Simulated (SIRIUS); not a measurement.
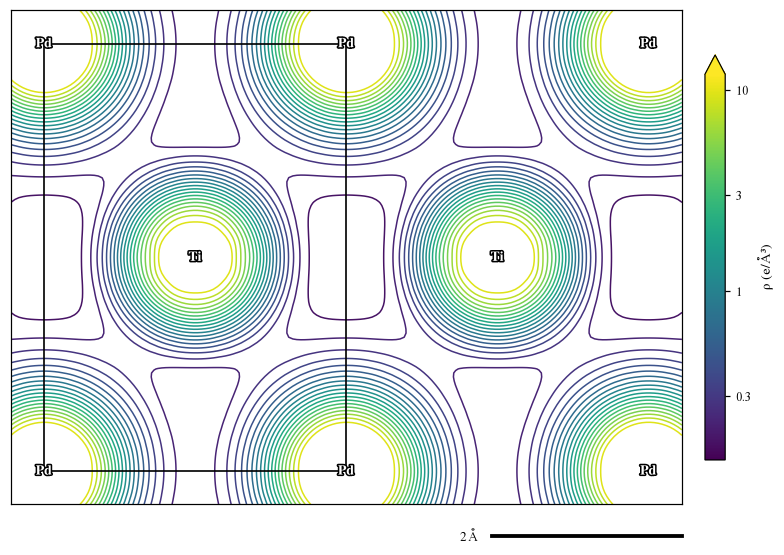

TiPd. Electron density on the (11̄0) plane of the conventional cell.

Space group Pm-3m.

Computed with SIRIUS 7.12.0, Kohn-Sham DFT of a periodic cell, PBE, all-electron FP-LAPW.

The calculation treats all electrons.

```yaml
crystal:
  lattice:
    - [3.18000, 0.00000, 0.00000]
    - [0.00000, 3.18000, 0.00000]
    - [0.00000, 0.00000, 3.18000]
  atoms:
    - { symbol: Pd, position: [0.00000, 0.00000, 0.00000] }
    - { symbol: Ti, position: [0.50000, 0.50000, 0.50000] }
```

Q: Describe what can be read from this map.

A: The plane passes through Pd and Ti nuclei. Ti–Pd (2.75 Å): ρ is about 0.26 e/Å³ halfway. Between the atoms the lowest density in this plane is 0.15 e/Å³.

Timing: the PBE band structure behind this (2 atoms in its input) took 83 s of wall time on one thread of Arm Neoverse V1. The host was shared, so the time is rough.
